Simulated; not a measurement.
AlRu: single-point calculation

- system: AlRu (4 atoms in the cell)
- method: DFT PBEsol, scalar-relativistic, plane waves, PAW, no spin polarisation

The structure derives from an entry of the Crystallography Open Database. It belongs to a series of runs on one base structure; here: bulk in the cell of the (1 1 0) plane.

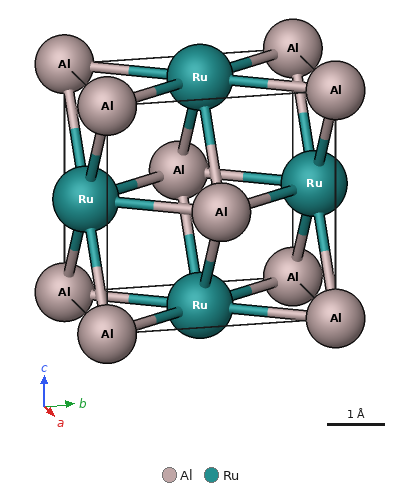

**Figure 1.** The structure as given in the input (ball-and-stick view of the cell of the calculation, seen slightly off an axis).

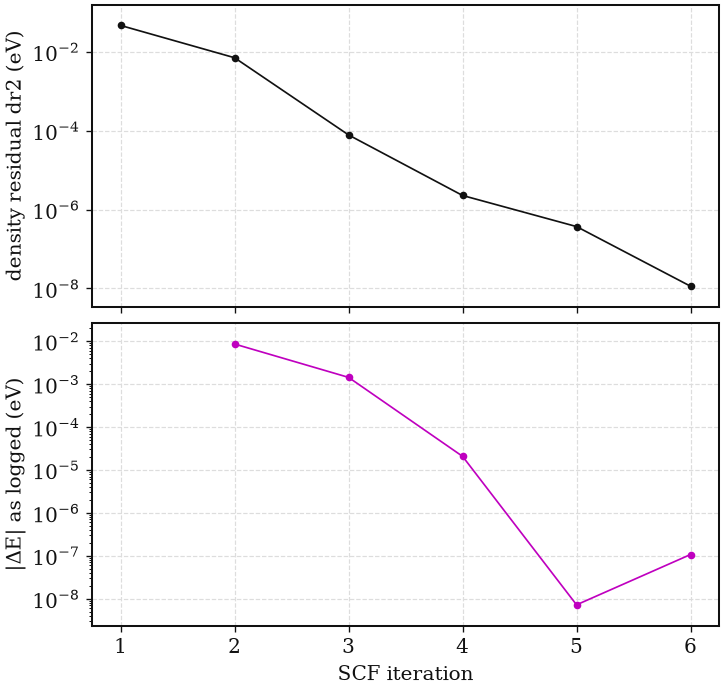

**Figure 2.** Convergence of the self-consistent field: density residual dr2 and size of the energy change against the SCF iteration. The residual falls at every step.

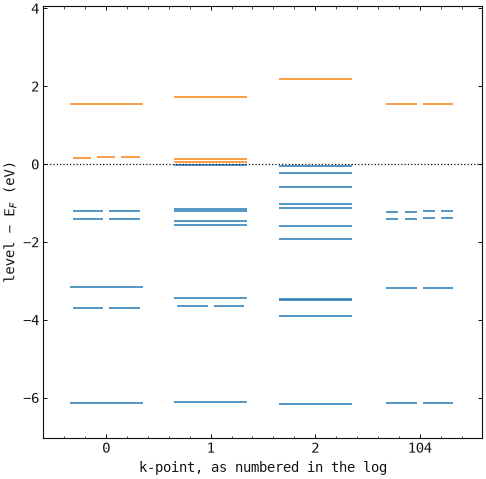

**Figure 3.** Kohn–Sham levels near the Fermi level (dotted) at the few k-points that the log prints; levels within 0.02 eV of each other stand side by side. The system is metallic on the full mesh.

These pictures come from the run below.

Input file
```yaml
crystal:
  lattice:
    - [2.9764078238, 0.0, 0.0]
    - [0.0, 4.2092763115, 0.0]
    - [0.0, 0.0, 4.2092763115]
  atoms:
    - { symbol: Al, position: [0.0, 0.0, 0.0] }
    - { symbol: Al, position: [0.0, 0.5, 0.5] }
    - { symbol: Ru, position: [0.5, 0.5, 1.0] }
    - { symbol: Ru, position: [0.5, 1.0, 0.5] }
basis:
  ecutwfc: 420
kpoints:
  mp_grid: { grid: [12, 8, 8] }
hamiltonian:
  xc: pbesol
scf:
  occupations: { method: gaussian, width: 0.1 }
output:
  forces: true
  stress: true
  eigenvalues: true
```

Command:
```bash
dft run input.yaml --threads 2 --pin off --max-ram 5120MiB --backend cpu --events-out ev --progress --plain --runs-dir out
```

Output
```
Engine: dft, aarch64-unknown-linux-gnu
Pseudopotentials: kind: paw
Pseudopotential: Al, paw, valence charge 3, recommended cutoff 420 eV (normal), Al.paw
Pseudopotential: Ru, paw, valence charge 16, recommended cutoff 420 eV (normal), Ru.paw
Functional definition: PBEsol
  exchange = pbesol_x
  correlation = pbesol_c
Crystal: 4 atoms, lattice volume = 52.736 Å³
Basis set: ecut = 420 eV, 1021 PW (Γ), exchange–correlation on 40×60×60 points (8 copies of the dense FFT grid, shifted against one another)
Bands: 23, of which v1, the nominal top of the filled ones, is band 19 counted from 1 (18 counted from 0)
Symmetry: 32 space group operations
Space group: Pm-3m (ITA 221), of the structure as read, at distance tolerance 3.8e-5 Å
k-points: 105 of 768
Non-local potential: Al, projectors of the file, l = 0: 2, l = 1: 2, l = 2: 1
Non-local potential: Ru, projectors of the file, l = 0: 3, l = 1: 2, l = 2: 2, l = 3: 1
PAW form: soft (Blöchl's): semilocal exchange-correlation on the pseudo side does not see the compensation charge
PAW frozen core: Al, regenerated for the run's functional, and the local potential with it (the file was generated under x = pbe(κ = 0.804, μ = 0.2195149727645171), c = pbe(β = 0.06672455060314922))
PAW frozen core: Ru, regenerated for the run's functional, and the local potential with it (the file was generated under x = pbe(κ = 0.804, μ = 0.2195149727645171), c = pbe(β = 0.06672455060314922))
PAW one-centre angular grid: Al, 110 points (default); XC on 64 Gauss nodes
PAW one-centre angular grid: Ru, 590 points (default); XC on 64 Gauss nodes
Initial density: superposition of atomic densities (neutral atoms: chi_scale 0, normalization atom), corrected by the library's trained network
Initial wavefunctions: pseudopotential atomic-orbital guess
Functional: x = pbesol(κ = 0.804, μ = 0.12345679012345678), c = pbesol(β = 0.046)
SCF iter   1: F=—  HF=-12684.634403 eV  |F-HF|=—  |Δ(HF+E_count)|=         —  Δρ=8.74e-3  dr2=4.61e-2  ethr=1.77e-3  ⟨swp⟩=5.5  Hψ=10392  notcnv=0
preconditioner: auto → Kerker (q_TF=auto, 2.583 Å⁻¹)  [metal: Δε(μ)=0.007 eV  Ē_g=6.071 eV  σ=0.100 eV  W_gap=0.04  n_scr=10 (ndim 8)  ℏωp=24.0 eV  f_vac=0.000  D(μ)=3.42/eV (n_scr^D=38)]
SCF iter   2: F=—  HF=-12684.625846 eV  |F-HF|=—  |Δ(HF+E_count)|=   8.56e-3  Δρ=3.40e-3  dr2=7.00e-3  ethr=1.21e-4  ⟨swp⟩=1.0  Hψ=3266  notcnv=0
SCF iter   3: F=—  HF=-12684.624417 eV  |F-HF|=—  |Δ(HF+E_count)|=   1.43e-3  Δρ=5.49e-4  dr2=7.75e-5  ethr=1.84e-5  ⟨swp⟩=2.0  Hψ=3404  notcnv=0
SCF iter   4: F=—  HF=-12684.624438 eV  |F-HF|=—  |Δ(HF+E_count)|=   2.07e-5  Δρ=6.03e-5  dr2=2.27e-6  ethr=2.04e-7  ⟨swp⟩=2.2  Hψ=3877  notcnv=0
SCF iter   5: F=—  HF=-12684.624438 eV  |F-HF|=—  |Δ(HF+E_count)|=   7.20e-9  Δρ=2.29e-5  dr2=3.70e-7  ethr=5.98e-9  ⟨swp⟩=2.4  Hψ=4065  notcnv=0
SCF iter   6: F=-12684.624438 eV  HF=-12684.624438 eV  |F-HF|=5.29e-9  |Δ(HF+E_count)|=   1.07e-7  Δρ=5.17e-6  dr2=1.14e-8  ethr=2.63e-10  ⟨swp⟩=5.0  Hψ=8874  notcnv=0
SCF 1 converged in 6 iterations: F = -12684.624438 eV  dr2 = 1.14e-8
  greatest PAW one-centre occupation: 0.999 electrons in one spin orbital (limit 2), on the Ru atom at site 3 (counted from 0), in its partial waves of l = 0
SCF converged after 6 iterations
Free energy (F): -12684.624438 eV
Harris-Foulkes:  -12684.624438 eV  (|F-HF|=5.29e-9)
Internal energy: -12684.607460 eV  (E = F + TS)
E sigma→0 (E₀):  -12684.615949 eV
Entropy (-TS):   -0.016977 eV (-4.244 meV/atom)
Fermi energy:    16.313118 eV
--- Per-component energies (eV) ---
  E_band       = -233.221844
  E_kinetic    = 1087.737583
  E_local      = -3569.022787  (includes V_loc(G=0)·N_el)
  E_nonlocal   = 713.302931
  E_hartree    = 1265.749337
  E_xc         = -462.057021
  E_vxc        = -541.273696  (∫ρ·V_xc dr)
  E_paw        = -7710.850485  (= ΣΔE_a)
  E_vpaw       = -455.459420  (= ΣTr[D̂ρ^β])
  E_aug_tail   = -0.000384  (compensation charges beyond the density's cutoff)
  E_ewald      = -4010.011504
  E_core_change = 0.544870  (= ΣΔE_core)
  E_smearing   = -0.016977  (= −TS)
  E_closure    = 0.000000  (closes the sum)
  Σ components = -12684.624438   (vs F -12684.624438, Δ=0.00e0)
--- Forces (eV/Å), atoms counted from 1 ---
  atom   1  Al     0.00000000     0.00000000     0.00000000
  atom   2  Al     0.00000000     0.00000000     0.00000000
  atom   3  Ru     0.00000000     0.00000000    -0.00000000
  atom   4  Ru     0.00000000    -0.00000000    -0.00000000
  max |Σ_I F_I| component: 4.46e-29 eV/Å
--- Stress (GPa, compression-positive) ---
        0.221386      -0.000000       0.000000
        0.000000      -0.242367       0.000000
        0.000000       0.000000      -0.242367
  P = ⅓ Tr σ = -0.0878 GPa (-0.878 kbar)
--- Band table (eV; the first three rows and the last of 105) ---
  k-point 0: bands = ["-55.4342", "-55.4008", "-25.6034", "-25.6034", "-25.4084", "-25.4084", "-25.3963", "-25.3580", "6.5287", "10.1649", "12.6111", "12.6223", "13.1475", "14.9134", "14.9134", "15.1029", "15.1029", "16.4820", "16.4907", "16.4907", "17.8541", "21.6689", "22.4275"]
  k-point 1: bands = ["-55.4330", "-55.4020", "-25.5968", "-25.5960", "-25.4167", "-25.4160", "-25.3949", "-25.3595", "6.6805", "10.2062", "12.6691", "12.6761", "12.8782", "14.7588", "14.8597", "15.1206", "15.1507", "16.2817", "16.3737", "16.4322", "18.0315", "21.8475", "22.1393"]
  k-point 2: bands = ["-55.4293", "-55.4056", "-25.5777", "-25.5751", "-25.4400", "-25.4373", "-25.3908", "-25.3637", "7.1246", "10.1518", "12.4226", "12.8114", "12.8412", "14.3843", "14.7264", "15.1815", "15.2890", "15.7302", "16.0936", "16.2684", "18.4877", "21.4580", "21.9340"]
  k-point 104: bands = ["-55.4008", "-55.4008", "-25.6034", "-25.6034", "-25.5911", "-25.5911", "-25.3702", "-25.3702", "10.1732", "10.1732", "13.1312", "13.1312", "14.9064", "14.9064", "14.9188", "14.9188", "15.0944", "15.0944", "15.1046", "15.1046", "17.8631", "17.8631", "21.6668"]
```

Key numbers

| quantity | value |
| --- | --- |
| outcome | converged |
| space group (tolerance 0.01 Å) | Pm-3m (221) |
| electrons treated | 38 |
| free energy | −12684.6244 eV |
| Fermi energy | 16.313 eV |
| gap on the k-point mesh | none (metallic) |
| pressure | −0.09 GPa |
| largest force (length of the vector) | under 0.001 eV/Å |
| hardware | 2 threads of Arm Neoverse V2, 24 GiB of memory available, shared host |
| wall time | 3.1 s (CPU time 6 s) |
| peak memory | 0.38 GiB |
